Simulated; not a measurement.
# Geometry relaxation of LuAlCo (part 1 of 2)

LuAlCo (disordered cell, 18 atoms in the cell), computed with DFT PBEsol, scalar-relativistic, plane waves, PAW, no spin polarisation.

The structure derives from a Materials Project entry. It belongs to a series of runs on one base structure; here: the quenched cell relaxed, volume free.

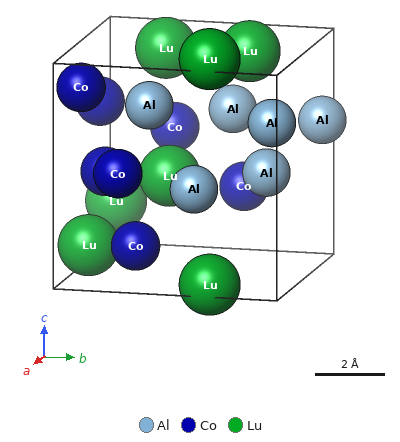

Fig. 1: The structure as given in the input (spheres-only view of the cell of the calculation, seen slightly off an axis). An atom can appear more than once, as a periodic image.

Input file:
```yaml
crystal:
  lattice:
    - [6.7778444801, 0.0, 0.0]
    - [0.0, 6.7778444801, 0.0]
    - [0.0, 0.0, 6.7778444801]
  atoms:
    - { symbol: Al, position: [0.6895566988, 0.3500931604, 0.7681826642] }
    - { symbol: Al, position: [0.123131678, 0.5793588402, 0.6465727141] }
    - { symbol: Al, position: [0.6775277185, 0.8951794738, 0.7160039915] }
    - { symbol: Al, position: [0.7899996146, 0.5751806671, 0.4285763165] }
    - { symbol: Al, position: [0.0490714268, 0.9605622043, 0.6025565546] }
    - { symbol: Al, position: [0.4280841755, 0.8069757359, 0.4396914233] }
    - { symbol: Co, position: [0.0159531806, 0.2921944837, 0.530377627] }
    - { symbol: Co, position: [0.3593516525, 0.0454288592, 0.701811341] }
    - { symbol: Co, position: [0.1306792728, 0.631088453, 0.307841233] }
    - { symbol: Co, position: [0.8527859127, 0.3298487606, 0.1777057126] }
    - { symbol: Co, position: [0.8956116652, 0.0973940008, 0.8769194872] }
    - { symbol: Co, position: [0.7244908499, 0.1613004302, 0.4728599568] }
    - { symbol: Lu, position: [0.2473409315, 0.3123054199, 0.929048019] }
    - { symbol: Lu, position: [0.8836154144, 0.6694397489, 0.0304041857] }
    - { symbol: Lu, position: [0.3736453586, 0.7182171461, 0.9618689651] }
    - { symbol: Lu, position: [0.4120451682, 0.3699988981, 0.3992067346] }
    - { symbol: Lu, position: [0.0853001174, 0.0472792344, 0.2035544035] }
    - { symbol: Lu, position: [0.5963730252, 0.0546092868, 0.1130940139] }
basis:
  ecutwfc: 420
kpoints:
  mp_grid: { grid: [1, 1, 1] }
hamiltonian:
  xc: pbesol
scf:
  occupations: { method: gaussian, width: 0.05 }
output:
  forces: true
  stress: true
  eigenvalues: true
relax:
  adjacent_minimum: "off"
  f_tol: 0.05
  max_steps: 45
  cell: { stress_tol: 0.3, fix: [shape] }
```

Machine: 8 threads of Arm Neoverse V1, 24 GiB of memory available, shared host.

Run as:
```bash
dft run input.yaml --threads 8 --pin off --max-ram 14336MiB --backend cpu --events-out ev --progress --plain --runs-dir out
```

The program's output:
```
Engine: dft, aarch64-unknown-linux-gnu
Pseudopotentials: kind: paw
Pseudopotential: Al, paw, valence charge 3, recommended cutoff 420 eV (normal), Al.paw
Pseudopotential: Co, paw, valence charge 17, recommended cutoff 420 eV (normal), Co.paw
Pseudopotential: Lu, paw, valence charge 25, recommended cutoff 420 eV (normal), Lu.paw
Functional definition: PBEsol
  exchange = pbesol_x
  correlation = pbesol_c
Crystal: 18 atoms, lattice volume = 311.369 Å³
Basis set: ecut = 420 eV, 6043 PW (Γ), exchange–correlation on 96×96×96 points (8 copies of the dense FFT grid, shifted against one another)
Bands: 162, of which v1, the nominal top of the filled ones, is band 135 counted from 1 (134 counted from 0)
Symmetry: 1 space group operations
Space group: P1 (ITA 1), of the structure as read, at distance tolerance 6.8e-5 Å
k-points: 1
Non-local potential: Al, projectors of the file, l = 0: 2, l = 1: 2, l = 2: 1
Non-local potential: Co, projectors of the file, l = 0: 3, l = 1: 2, l = 2: 3, l = 3: 1
Non-local potential: Lu, projectors of the file, l = 0: 3, l = 1: 2, l = 2: 2, l = 3: 3
PAW form: soft (Blöchl's): semilocal exchange-correlation on the pseudo side does not see the compensation charge
PAW frozen core: Al, regenerated for the run's functional, and the local potential with it (the file was generated under x = pbe(κ = 0.804, μ = 0.2195149727645171), c = pbe(β = 0.06672455060314922))
PAW frozen core: Co, regenerated for the run's functional, and the local potential with it (the file was generated under x = pbe(κ = 0.804, μ = 0.2195149727645171), c = pbe(β = 0.06672455060314922))
PAW frozen core: Lu, regenerated for the run's functional, and the local potential with it (the file was generated under x = pbe(κ = 0.804, μ = 0.2195149727645171), c = pbe(β = 0.06672455060314922))
PAW one-centre angular grid: Al, 110 points (default); XC on 64 Gauss nodes
PAW one-centre angular grid: Co, 590 points (default); XC on 64 Gauss nodes
PAW one-centre angular grid: Lu, 590 points (default); XC on 64 Gauss nodes
Initial density: superposition of atomic densities (neutral atoms: chi_scale 0, normalization atom), corrected by the library's trained network
Initial wavefunctions: pseudopotential atomic-orbital guess
Functional: x = pbesol(κ = 0.804, μ = 0.12345679012345678), c = pbesol(β = 0.046)
SCF iter   1: F=—  HF=-121377.125898 eV  |F-HF|=—  |Δ(HF+E_count)|=         —  Δρ=3.64e-2  dr2=2.95e0  ethr=1.77e-3  ⟨swp⟩=7.0  Hψ=740  notcnv=0  defer=5
preconditioner: auto → Resta (q_TF=auto, 2.664 Å⁻¹)  ε∞=10.9  [insulator: Δε(μ)=0.228 eV  Ē_g=9.671 eV  σ=0.050 eV  W_gap=1.00  n_scr=92 (ndim 8)  ℏωp=30.5 eV  f_vac=0.000  D(μ)=0.25/eV (n_scr^D=0)  ε∞_Penn≈10.9]
SCF iter   2: F=—  HF=-121376.874546 eV  |F-HF|=—  |Δ(HF+E_count)|=   2.51e-1  Δρ=1.24e-2  dr2=4.28e-1  ethr=1.09e-3  ⟨swp⟩=3.0  Hψ=222  notcnv=0  defer=18
SCF iter   3: F=—  HF=-121376.821287 eV  |F-HF|=—  |Δ(HF+E_count)|=   5.33e-2  Δρ=4.02e-3  dr2=4.78e-2  ethr=1.59e-4  ⟨swp⟩=3.0  Hψ=296  notcnv=0  defer=18
SCF iter   4: F=—  HF=-121376.792633 eV  |F-HF|=—  |Δ(HF+E_count)|=   2.87e-2  Δρ=2.19e-3  dr2=1.65e-2  ethr=1.77e-5  ⟨swp⟩=3.0  Hψ=397  notcnv=0  defer=18
SCF iter   5: F=—  HF=-121376.788161 eV  |F-HF|=—  |Δ(HF+E_count)|=   4.47e-3  Δρ=9.63e-4  dr2=3.43e-3  ethr=6.10e-6  ⟨swp⟩=2.0  Hψ=278  notcnv=0  defer=18
SCF iter   6: F=—  HF=-121376.787616 eV  |F-HF|=—  |Δ(HF+E_count)|=   5.45e-4  Δρ=3.21e-4  dr2=3.29e-4  ethr=1.27e-6  ⟨swp⟩=2.0  Hψ=279  notcnv=0  defer=18
SCF iter   7: F=—  HF=-121376.787573 eV  |F-HF|=—  |Δ(HF+E_count)|=   4.38e-5  Δρ=2.03e-4  dr2=1.05e-4  ethr=1.22e-7  ⟨swp⟩=3.0  Hψ=347  notcnv=0  defer=18
SCF iter   8: F=—  HF=-121376.787765 eV  |F-HF|=—  |Δ(HF+E_count)|=   1.92e-4  Δρ=8.03e-5  dr2=1.63e-5  ethr=3.90e-8  ⟨swp⟩=3.0  Hψ=352  notcnv=0  defer=18
SCF iter   9: F=—  HF=-121376.787670 eV  |F-HF|=—  |Δ(HF+E_count)|=   9.49e-5  Δρ=5.43e-5  dr2=7.42e-6  ethr=6.04e-9  ⟨swp⟩=2.0  Hψ=250  notcnv=0  defer=18
SCF iter  10: F=—  HF=-121376.787669 eV  |F-HF|=—  |Δ(HF+E_count)|=   7.74e-7  Δρ=2.67e-5  dr2=1.58e-6  ethr=2.75e-9  ⟨swp⟩=2.0  Hψ=241  notcnv=0  defer=18
SCF iter  11: F=—  HF=-121376.787669 eV  |F-HF|=—  |Δ(HF+E_count)|=   1.25e-7  Δρ=9.63e-6  dr2=2.48e-7  ethr=5.85e-10  ⟨swp⟩=2.0  Hψ=217  notcnv=0  defer=18
SCF iter  12: F=—  HF=-121376.787669 eV  |F-HF|=—  |Δ(HF+E_count)|=   3.81e-8  Δρ=5.47e-6  dr2=7.92e-8  ethr=3.70e-11  ⟨swp⟩=15.0  Hψ=1251  notcnv=0
SCF iter  13: F=-121376.787669 eV  HF=-121376.787669 eV  |F-HF|=3.52e-8  |Δ(HF+E_count)|=   6.00e-8  Δρ=3.40e-6  dr2=2.98e-8  ethr=2.94e-11  ⟨swp⟩=6.0  Hψ=733  notcnv=0
SCF 1 converged in 13 iterations: F = -121376.787669 eV  dr2 = 2.98e-8
  greatest PAW one-centre occupation: 1.001 electrons in one spin orbital (limit 2), on the Co atom at site 7 (counted from 0), in its partial waves of l = 1
relax step   1: F+E_penalty+E_count = -121376.78766893 eV  Δ(F+E_penalty+E_count) = +0.000e0 eV  max|allowed force component| = 1.611e0 eV/Å  Δτ_max = 0.0000 Å  P = +1.566 GPa  Ω = 311.369 Å³  fix = [alpha, beta, gamma, b/a, c/a]  reactions: b/a +2.683, c/a -0.203 GPa; alpha -0.678, beta -0.971, gamma -1.444 GPa/rad  (13 SCF iters, dr2 threshold 1.00e-7 eV, accepted)
Crystal: 18 atoms, lattice volume = 312.220 Å³
Initial density: handed on by an earlier stage of this run
Initial wavefunctions: those handed on with the density
iter 1 solved again at ethr=9.43e-4 eV; its pass at ethr=3.10e-3 eV (dr2=2.55e0 eV) is discarded
SCF iter   1: F=—  HF=-121377.689735 eV  |F-HF|=—  |Δ(HF+E_count)|=         —  Δρ=2.00e-2  dr2=2.58e0  ethr=9.43e-4  ⟨swp⟩=5.0  Hψ=837  notcnv=0
preconditioner: auto → Resta (q_TF=auto, 2.663 Å⁻¹)  ε∞=10.9  [insulator: Δε(μ)=0.121 eV  Ē_g=9.679 eV  σ=0.050 eV  W_gap=0.91  n_scr=92 (ndim 8)  ℏωp=30.5 eV  f_vac=0.000  D(μ)=10.41/eV (n_scr^D=80)  ε∞_Penn≈10.9]
SCF iter   2: F=—  HF=-121377.384294 eV  |F-HF|=—  |Δ(HF+E_count)|=   3.05e-1  Δρ=9.61e-3  dr2=6.93e-1  ethr=9.43e-4  ⟨swp⟩=6.0  Hψ=218  notcnv=0
SCF iter   3: F=—  HF=-121377.324728 eV  |F-HF|=—  |Δ(HF+E_count)|=   5.96e-2  Δρ=5.59e-3  dr2=6.16e-2  ethr=2.57e-4  ⟨swp⟩=6.0  Hψ=354  notcnv=0
SCF iter   4: F=—  HF=-121377.316500 eV  |F-HF|=—  |Δ(HF+E_count)|=   8.23e-3  Δρ=2.20e-3  dr2=1.26e-2  ethr=2.28e-5  ⟨swp⟩=2.0  Hψ=297  notcnv=0
SCF iter   5: F=—  HF=-121377.316226 eV  |F-HF|=—  |Δ(HF+E_count)|=   2.74e-4  Δρ=1.24e-3  dr2=3.66e-3  ethr=4.65e-6  ⟨swp⟩=2.0  Hψ=254  notcnv=0  defer=13
SCF iter   6: F=—  HF=-121377.315427 eV  |F-HF|=—  |Δ(HF+E_count)|=   7.99e-4  Δρ=5.02e-4  dr2=9.54e-4  ethr=1.36e-6  ⟨swp⟩=3.0  Hψ=219  notcnv=0  defer=13
SCF iter   7: F=—  HF=-121377.315324 eV  |F-HF|=—  |Δ(HF+E_count)|=   1.04e-4  Δρ=2.30e-4  dr2=1.27e-4  ethr=3.53e-7  ⟨swp⟩=3.0  Hψ=279  notcnv=0  defer=13
SCF iter   8: F=—  HF=-121377.315292 eV  |F-HF|=—  |Δ(HF+E_count)|=   3.17e-5  Δρ=1.04e-4  dr2=4.09e-5  ethr=4.72e-8  ⟨swp⟩=3.0  Hψ=291  notcnv=0  defer=13
SCF iter   9: F=—  HF=-121377.315286 eV  |F-HF|=—  |Δ(HF+E_count)|=   6.27e-6  Δρ=3.67e-5  dr2=4.41e-6  ethr=1.51e-8  ⟨swp⟩=2.0  Hψ=274  notcnv=0  defer=13
SCF iter  10: F=-121377.315285 eV  HF=-121377.315285 eV  |F-HF|=7.67e-7  |Δ(HF+E_count)|=   3.13e-7  Δρ=1.75e-5  dr2=7.85e-7  ethr=6.67e-10  ⟨swp⟩=14.0  Hψ=1201  notcnv=0
SCF 2 converged in 10 iterations: F = -121377.315285 eV  dr2 = 7.85e-7
  greatest PAW one-centre occupation: 1.001 electrons in one spin orbital (limit 2), on the Co atom at site 10 (counted from 0), in its partial waves of l = 1
relax step   2: F+E_penalty+E_count = -121377.31528460 eV  Δ(F+E_penalty+E_count) = -5.276e-1 eV  max|allowed force component| = 7.729e-1 eV/Å  Δτ_max = 0.1948 Å  P = +0.833 GPa  Ω = 312.220 Å³  energy of the carried Pulay correction = -4.931e-4 eV  fix = [alpha, beta, gamma, b/a, c/a]  reactions: b/a +2.673, c/a -0.392 GPa; alpha -0.985, beta -0.165, gamma -0.940 GPa/rad  (10 SCF iters, dr2 threshold 1.80e-6 eV, accepted)
[... from here on the SCF iterations and repeated set-up lines of each step are left out, up to the last step ...]
SCF 3 converged in 9 iterations: F = -121377.487173 eV  dr2 = 4.20e-7
relax step   3: F+E_penalty+E_count = -121377.48717281 eV  Δ(F+E_penalty+E_count) = -1.719e-1 eV  max|allowed force component| = 3.864e-1 eV/Å  Δτ_max = 0.0658 Å  P = +0.435 GPa  Ω = 312.152 Å³  energy of the carried Pulay correction = -4.534e-4 eV  fix = [alpha, beta, gamma, b/a, c/a]  reactions: b/a +2.703, c/a -0.455 GPa; alpha -0.970, beta +0.039, gamma -0.798 GPa/rad  (9 SCF iters, dr2 threshold 1.80e-6 eV, accepted)
SCF 4 converged in 10 iterations: F = -121377.749304 eV  dr2 = 3.96e-7
relax step   4: F+E_penalty+E_count = -121377.74930386 eV  Δ(F+E_penalty+E_count) = -2.621e-1 eV  max|allowed force component| = 4.059e-1 eV/Å  Δτ_max = 0.2000 Å  P = -0.137 GPa  Ω = 313.180 Å³  energy of the carried Pulay correction = -1.047e-3 eV  fix = [alpha, beta, gamma, b/a, c/a]  reactions: b/a +2.547, c/a -0.559 GPa; alpha -1.065, beta +0.273, gamma -0.577 GPa/rad  (10 SCF iters, dr2 threshold 1.80e-6 eV, accepted)
SCF 5 converged in 9 iterations: F = -121377.943344 eV  dr2 = 6.29e-7
relax step   5: F+E_penalty+E_count = -121377.94334407 eV  Δ(F+E_penalty+E_count) = -1.940e-1 eV  max|allowed force component| = 4.057e-1 eV/Å  Δτ_max = 0.1951 Å  P = -0.491 GPa  Ω = 313.759 Å³  energy of the carried Pulay correction = -1.381e-3 eV  fix = [alpha, beta, gamma, b/a, c/a]  reactions: b/a +2.700, c/a -0.697 GPa; alpha -1.250, beta +0.411, gamma -0.886 GPa/rad  (9 SCF iters, dr2 threshold 1.80e-6 eV, accepted)
SCF 6 converged in 9 iterations: F = -121378.153791 eV  dr2 = 6.50e-7
relax step   6: F+E_penalty+E_count = -121378.15379065 eV  Δ(F+E_penalty+E_count) = -2.104e-1 eV  max|allowed force component| = 2.453e-1 eV/Å  Δτ_max = 0.2000 Å  P = -0.209 GPa  Ω = 313.312 Å³  energy of the carried Pulay correction = -1.123e-3 eV  fix = [alpha, beta, gamma, b/a, c/a]  reactions: b/a +3.336, c/a -0.980 GPa; alpha -1.990, beta +0.543, gamma -1.497 GPa/rad  (9 SCF iters, dr2 threshold 1.80e-6 eV, accepted)
SCF 7 converged in 9 iterations: F = -121378.301911 eV  dr2 = 5.76e-7
relax step   7: F+E_penalty+E_count = -121378.30191148 eV  Δ(F+E_penalty+E_count) = -1.481e-1 eV  max|allowed force component| = 3.976e-1 eV/Å  Δτ_max = 0.1950 Å  P = +0.157 GPa  Ω = 311.559 Å³  energy of the carried Pulay correction = -1.101e-4 eV  fix = [alpha, beta, gamma, b/a, c/a]  reactions: b/a +4.116, c/a -1.680 GPa; alpha -2.535, beta +0.629, gamma -2.475 GPa/rad  (9 SCF iters, dr2 threshold 1.80e-6 eV, accepted)
SCF 8 converged in 10 iterations: F = -121378.440926 eV  dr2 = 7.50e-7
relax step   8: F+E_penalty+E_count = -121378.44092576 eV  Δ(F+E_penalty+E_count) = -1.390e-1 eV  max|allowed force component| = 5.593e-1 eV/Å  Δτ_max = 0.1954 Å  P = +0.543 GPa  Ω = 310.246 Å³  energy of the carried Pulay correction = +6.521e-4 eV  fix = [alpha, beta, gamma, b/a, c/a]  reactions: b/a +4.969, c/a -2.504 GPa; alpha -2.591, beta +0.703, gamma -3.067 GPa/rad  (10 SCF iters, dr2 threshold 1.80e-6 eV, accepted)
SCF 9 converged in 10 iterations: F = -121378.595483 eV  dr2 = 8.51e-7
relax step   9: F+E_penalty+E_count = -121378.59548269 eV  Δ(F+E_penalty+E_count) = -1.546e-1 eV  max|allowed force component| = 6.653e-1 eV/Å  Δτ_max = 0.1774 Å  P = +0.908 GPa  Ω = 309.551 Å³  energy of the carried Pulay correction = +1.057e-3 eV  fix = [alpha, beta, gamma, b/a, c/a]  reactions: b/a +4.828, c/a -2.613 GPa; alpha -2.160, beta +0.630, gamma -3.058 GPa/rad  (10 SCF iters, dr2 threshold 1.80e-6 eV, accepted)
SCF 10 converged in 10 iterations: F = -121378.848648 eV  dr2 = 9.83e-7
relax step  10: F+E_penalty+E_count = -121378.84864841 eV  Δ(F+E_penalty+E_count) = -2.532e-1 eV  max|allowed force component| = 4.011e-1 eV/Å  Δτ_max = 0.1946 Å  P = +0.835 GPa  Ω = 310.251 Å³  energy of the carried Pulay correction = +6.488e-4 eV  fix = [alpha, beta, gamma, b/a, c/a]  reactions: b/a +4.224, c/a -2.202 GPa; alpha -2.273, beta +0.592, gamma -3.059 GPa/rad  (10 SCF iters, dr2 threshold 1.80e-6 eV, accepted)
SCF 11 converged in 10 iterations: F = -121378.988014 eV  dr2 = 5.35e-7
relax step  11: F+E_penalty+E_count = -121378.98801410 eV  Δ(F+E_penalty+E_count) = -1.394e-1 eV  max|allowed force component| = 5.313e-1 eV/Å  Δτ_max = 0.1938 Å  P = +0.447 GPa  Ω = 313.649 Å³  energy of the carried Pulay correction = -1.317e-3 eV  fix = [alpha, beta, gamma, b/a, c/a]  reactions: b/a +3.902, c/a -1.908 GPa; alpha -2.646, beta +0.520, gamma -2.524 GPa/rad  (10 SCF iters, dr2 threshold 1.80e-6 eV, accepted)
SCF 12 converged in 10 iterations: F = -121379.031989 eV  dr2 = 3.81e-7
relax step  12: F+E_penalty+E_count = -121379.03198892 eV  Δ(F+E_penalty+E_count) = -4.397e-2 eV  max|allowed force component| = 4.397e-1 eV/Å  Δτ_max = 0.2000 Å  P = +0.079 GPa  Ω = 314.325 Å³  energy of the carried Pulay correction = -1.706e-3 eV  fix = [alpha, beta, gamma, b/a, c/a]  reactions: b/a +3.583, c/a -1.641 GPa; alpha -2.763, beta +0.557, gamma -1.317 GPa/rad  (10 SCF iters, dr2 threshold 1.80e-6 eV, accepted)
SCF 13 converged in 8 iterations: F = -121379.098442 eV  dr2 = 7.37e-7
relax step  13: F+E_penalty+E_count = -121379.09844235 eV  Δ(F+E_penalty+E_count) = -6.645e-2 eV  max|allowed force component| = 1.023e-1 eV/Å  Δτ_max = 0.1067 Å  P = -0.193 GPa  Ω = 315.183 Å³  energy of the carried Pulay correction = -2.198e-3 eV  fix = [alpha, beta, gamma, b/a, c/a]  reactions: b/a +3.943, c/a -1.898 GPa; alpha -2.606, beta +0.520, gamma -1.692 GPa/rad  (8 SCF iters, dr2 threshold 1.80e-6 eV, accepted)
SCF 14 converged in 9 iterations: F = -121379.077609 eV  dr2 = 6.15e-7
relax step  14: F+E_penalty+E_count = -121379.07760862 eV  Δ(F+E_penalty+E_count) = +2.083e-2 eV  max|allowed force component| = 2.779e-1 eV/Å  Δτ_max = 0.1042 Å  P = +0.044 GPa  Ω = 314.846 Å³  energy of the carried Pulay correction = -2.004e-3 eV  fix = [alpha, beta, gamma, b/a, c/a]  (9 SCF iters, dr2 threshold 6.55e-7 eV, rejected (line search))
SCF 15 converged in 12 iterations: F = -121379.108236 eV  dr2 = 2.08e-9
relax step  15: F+E_penalty+E_count = -121379.10823649 eV  Δ(F+E_penalty+E_count) = -9.794e-3 eV  max|allowed force component| = 5.102e-2 eV/Å  Δτ_max = 0.0507 Å  P = +0.069 GPa  Ω = 314.820 Å³  energy of the carried Pulay correction = -1.990e-3 eV  fix = [alpha, beta, gamma, b/a, c/a]  reactions: b/a +3.856, c/a -1.905 GPa; alpha -2.651, beta +0.466, gamma -1.621 GPa/rad  (12 SCF iters, accepted)
SCF 16 converged in 10 iterations: F = -121379.104482 eV  dr2 = 3.50e-8
relax step  16: F+E_penalty+E_count = -121379.10448217 eV  Δ(F+E_penalty+E_count) = +3.754e-3 eV  max|allowed force component| = 9.010e-2 eV/Å  Δτ_max = 0.0755 Å  P = -0.058 GPa  Ω = 315.421 Å³  energy of the carried Pulay correction = -2.334e-3 eV  fix = [alpha, beta, gamma, b/a, c/a]  (10 SCF iters, dr2 threshold 1.63e-7 eV, rejected (line search))
SCF 17 converged in 11 iterations: F = -121379.111996 eV  dr2 = 1.76e-9
relax step  17: F+E_penalty+E_count = -121379.11199602 eV  Δ(F+E_penalty+E_count) = -3.760e-3 eV  max|allowed force component| = 4.492e-2 eV/Å  Δτ_max = 0.0374 Å  P = -0.024 GPa  Ω = 315.287 Å³  energy of the carried Pulay correction = -2.257e-3 eV  fix = [alpha, beta, gamma, b/a, c/a]  reactions: b/a +3.899, c/a -1.985 GPa; alpha -2.593, beta +0.420, gamma -1.609 GPa/rad  (11 SCF iters, accepted)
Initial wavefunctions: pseudopotential atomic-orbital guess (no wavefunctions were taken with the density)
iter 1 solved again at ethr=1.13e-7 eV; its pass at ethr=3.10e-3 eV (dr2=3.06e-4 eV) is discarded
SCF iter   1: F=—  HF=-121379.115901 eV  |F-HF|=—  |Δ(HF+E_count)|=         —  Δρ=2.47e-4  dr2=6.70e-6  ethr=1.13e-7  ⟨swp⟩=6.0  Hψ=1542  notcnv=0
preconditioner: auto → Resta (q_TF=auto, 2.659 Å⁻¹)  ε∞=10.8  [insulator: Δε(μ)=0.308 eV  Ē_g=9.669 eV  σ=0.050 eV  W_gap=1.00  n_scr=92 (ndim 8)  ℏωp=30.3 eV  f_vac=0.000  D(μ)=0.00/eV (n_scr^D=0)  ε∞_Penn≈10.8]
SCF iter   2: F=—  HF=-121379.115881 eV  |F-HF|=—  |Δ(HF+E_count)|=   2.01e-5  Δρ=1.33e-4  dr2=5.31e-6  ethr=2.48e-9  ⟨swp⟩=2.0  Hψ=297  notcnv=0
SCF iter   3: F=—  HF=-121379.115868 eV  |F-HF|=—  |Δ(HF+E_count)|=   1.33e-5  Δρ=3.01e-5  dr2=1.01e-6  ethr=1.97e-9  ⟨swp⟩=3.0  Hψ=397  notcnv=0
SCF iter   4: F=—  HF=-121379.115865 eV  |F-HF|=—  |Δ(HF+E_count)|=   2.24e-6  Δρ=6.38e-6  dr2=4.92e-8  ethr=3.73e-10  ⟨swp⟩=3.0  Hψ=317  notcnv=0
SCF iter   5: F=—  HF=-121379.115865 eV  |F-HF|=—  |Δ(HF+E_count)|=   1.39e-8  Δρ=3.44e-6  dr2=1.14e-8  ethr=1.82e-11  ⟨swp⟩=3.0  Hψ=333  notcnv=0
SCF iter   6: F=—  HF=-121379.115865 eV  |F-HF|=—  |Δ(HF+E_count)|=   5.78e-9  Δρ=1.73e-6  dr2=6.13e-9  ethr=2.40e-12  ⟨swp⟩=8.0  Hψ=916  notcnv=0
SCF iter   7: F=-121379.115865 eV  HF=-121379.115865 eV  |F-HF|=2.27e-9  |Δ(HF+E_count)|=   3.30e-9  Δρ=9.50e-7  dr2=1.25e-9  ethr=2.27e-12  ⟨swp⟩=6.0  Hψ=726  notcnv=0
SCF 18 converged in 7 iterations: F = -121379.115865 eV  dr2 = 1.25e-9
relax step  18: F+E_penalty+E_count = -121379.11586529 eV  Δ(F+E_penalty+E_count) = -3.869e-3 eV  max|allowed force component| = 4.488e-2 eV/Å  Δτ_max = 0.0000 Å  P = -0.016 GPa  Ω = 315.287 Å³  fix = [alpha, beta, gamma, b/a, c/a]  reactions: b/a +3.898, c/a -1.986 GPa; alpha -2.594, beta +0.419, gamma -1.609 GPa/rad  stress off target by 1.57e-2 GPa on what of the cell is left free  SCF on the basis re-selected at this cell (its energy is not comparable with the rows above)  (7 SCF iters)
```

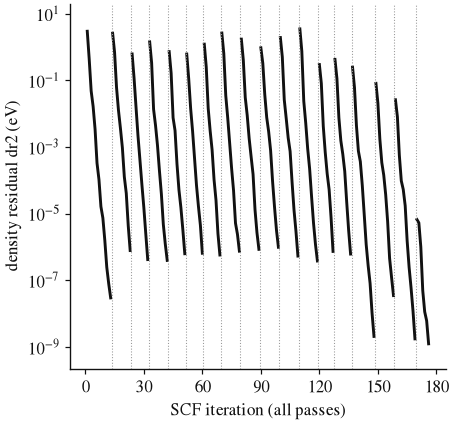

Fig. 2: Convergence of the self-consistent field: density residual dr2 against the SCF iteration. The dotted lines part the SCF passes of the relaxation: geometry steps, rejected trials and re-solves on a re-selected basis. The 18 passes take 7 to 13 iterations each, 176 in all.

The PBEsol cell relaxation behind this (18 atoms in its input) took 30 s of wall time on 8 threads of Arm Neoverse V1. The machine was shared, so the time is rough. The program was a development build.
